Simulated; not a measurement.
**MgSiH$_{3}$O (charge −1): single-point calculation**

- system: MgSiH$_{3}$O, charge −1, SMILES [OH][Mg][SiH2-]
- method: RKS r2SCAN-D4/def2-TZVPPD

The geometry is a minimum found at another level. The geometry comes from this level: PBE0-D4/def2-TZVPD.

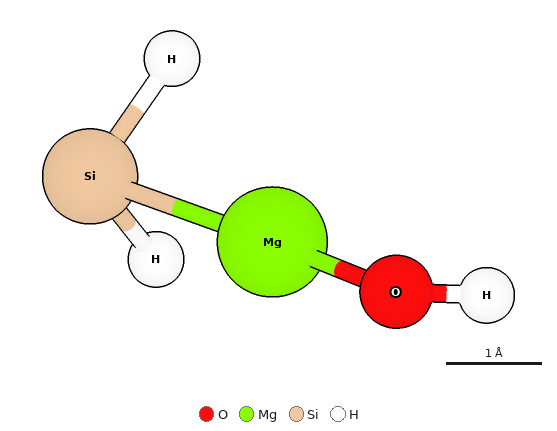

Fig. 1: The structure (ball-and-stick view, seen at a tilt). Sticks mark near contacts. Bond lengths as drawn: H–O 0.95 Å, H–Si 1.55 Å, Mg–O 1.86 Å and Mg–Si 2.56 Å.

### Input file
```yaml
crystal:
  periodic: [false, false, false]
  atoms:
    - {symbol: O, position_ang: [-1.859545, -1.441253, -0.636306]}
    - {symbol: Mg, position_ang: [-0.599923, -0.281988, 0.094534]}
    - {symbol: Si, position_ang: [1.029859, 1.335209, 1.237019]}
    - {symbol: H, position_ang: [-1.848394, -1.937449, -1.451939]}
    - {symbol: H, position_ang: [1.148444, 2.026100, -0.143011]}
    - {symbol: H, position_ang: [2.129559, 0.299380, 0.899702]}
basis:
  gaussian: {orbitals: "def2-TZVPPD.json"}
total_charge: -1
hamiltonian: {xc: r2scan, dispersion: d4}
```

Run as:
```bash
dft run in.yaml --threads 2 --pin off --events-out ev --progress --plain --max-ram 4352MiB
```

### What the program printed
```
Functional definition: r2SCAN
  name "r2SCAN"
  cite "Furness, Kaplan, Ning, Perdew & Sun, J. Phys. Chem. Lett. 11, 8208 (2020) doi:10.1021/acs.jpclett.0c02405"
  cite "Furness, Kaplan, Ning, Perdew & Sun, J. Phys. Chem. Lett. 11, 9248 (2020) doi:10.1021/acs.jpclett.0c03077"
  parent r2scan
  parameter k0 = 0.174
  parameter k1 = 0.065
  parameter a1 = 4.9479
  exchange = r2scan_x(k0 = k0, k1 = k1, a1 = a1)
  correlation = r2scan_c
974 factors; their error is unknown
mean field evaluation 1: about -15415.1003 eV, gradient 2.8e1 eV
mean field evaluation 2: about -15405.7937 eV, gradient 5.6e1 eV
mean field evaluation 4: about -15417.9318 eV, gradient 5.0e0 eV
mean field evaluation 8: about -15418.0028 eV, gradient 2.7e-1 eV
mean field evaluation 16: about -15418.0028 eV, gradient 9.0e-6 eV
mean field -15418.00284397 eV, -566.6011538184 hartree, gradient 8.9e-6 eV, S^2 0.000000; 0 other end points of the search recorded, 0 dependent functions left out
reference -15418.00286301 eV, -566.6011545180 hartree; 19, 19 occupied and 155, 155 virtual orbitals, 974 factors
Total energy: -15418.03005944 eV, -566.6021539684 hartree
```

### Key numbers

| quantity | value |
| --- | --- |
| outcome | converged |
| total energy | −15418.0301 eV |
| mean-field energy | −15418.0029 eV |
| dispersion energy | −0.0272 eV |
| SCF solution under orbital rotations | stable |
| hardware | 2 threads of Intel Xeon @ 2.50GHz, 31 GiB of memory available, shared host |
| wall time | 2.9 s (CPU time 5.2 s) |
| peak memory | 0.22 GiB |
